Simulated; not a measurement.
# F_i in CsAsF₆: formation energy and charge states

An F interstitial, placed in a void with 5 neighbours (F_i) in CsAsF₆ (R3̄), in a supercell of 64 atoms. The total energies were computed with PBEsol. Formation energies are given with chemical potentials of the pure elements. For F this is the F-rich limit, where the defect costs the least; other conditions shift all charge states alike. Each straight piece belongs to one charge state, whose charge is the slope; dots mark the transition levels.

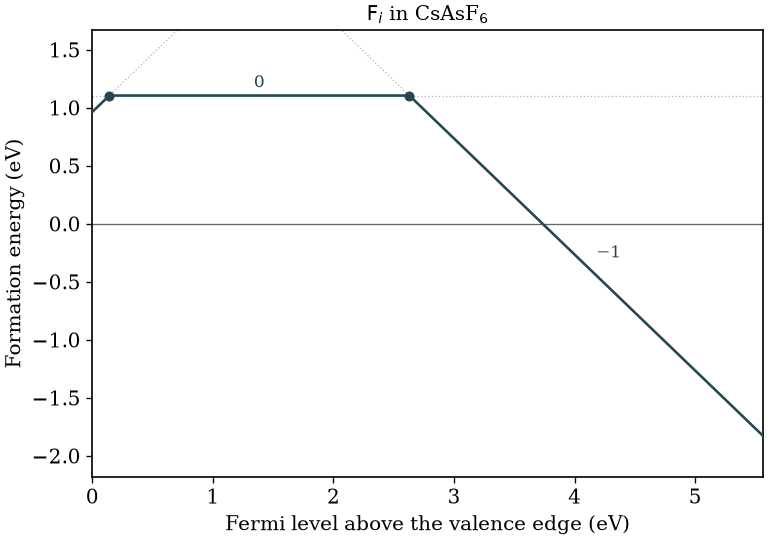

As the Fermi level rises through the gap, the lowest state goes +1 → 0 → −1. The transition levels are ε(+1/0) = 0.14 eV and ε(0/−1) = 2.63 eV, counted from the valence edge. ε(+1/0) lies so close to a band edge that a cell of 64 atoms can't tell it from a shallow level. The formation energy is negative above about 3.7 eV; the crystal would take up the defect until the Fermi level leaves that range.

Charge states from +1 to −1 were run. Only this site was run; in some charge states another one may be lower. The corrections for finite cell size reach 0.46 eV. The gap of 5.56 eV is that of PBEsol, which is as a rule too small; with a hybrid functional levels can move by an eV or more too. Whether CsAsF₆ takes this structure at room conditions isn't tested here.

Wall times in the study that this comes from, which may hold more runs than are used here, all on 4 threads of Arm Neoverse V1, shared host:

| run | level | formula | atoms | charge | k-mesh | cutoff | runs | wall time |
| --- | --- | --- | --- | --- | --- | --- | --- | --- |
| relaxation of atoms | PBEsol | Cs8As8F49 | 65 | -1 | 1×1×1 | 420 eV | 1 | 6.2 min |
| relaxation of atoms | PBEsol, spin-polarised | Cs8As8F49 | 65 | 0 | 1×1×1 | 420 eV | 1 | 15 min |
| relaxation of atoms | PBEsol | Cs8As8F49 | 65 | +1 | 1×1×1 | 420 eV | 1 | 7.9 min |
| relaxation of atoms | PBEsol, spin-polarised | Cs8As8F49 | 65 | +1 | 1×1×1 | 420 eV | 1 | 21 min |
| relaxation of atoms and bands | PBEsol | CsAsF6 | 8 | 0 | 2×2×2 | 420 eV | 1 | 6.8 s |
| SCF, from a saved state | PBEsol | Cs8As8F49 | 65 | -1 | 2×2×2 | 420 eV | 1 | 2.2 min |
| SCF, from a saved state | PBEsol, spin-polarised | Cs8As8F49 | 65 | 0 | 2×2×2 | 420 eV | 3 | 7 to 9.8 min each |
| SCF and fields at the nuclei, from a saved state | PBEsol, spin-polarised | Cs8As8F49 | 65 | 0 | 2×2×2 | 420 eV | 1 | 5 min |
| SCF, from a saved state | PBEsol | Cs8As8F49 | 65 | +1 | 2×2×2 | 420 eV | 1 | 2.6 min |
| SCF and fields at the nuclei, from a saved state | PBEsol, spin-polarised | Cs8As8F49 | 65 | +1 | 2×2×2 | 420 eV | 1 | 8.6 min |
| SCF and bands | PBEsol | CsAsF6 | 8 | 0 | 4×4×4 | 420 eV | 1 | 6.3 s |
| place-levels (post-processing) | PBEsol | Cs8As8F49 | 65 | 0 | – | – | 1 | 0.47 s |

Each time is that of one step. Some steps read the files of earlier runs, which need not all be listed here.
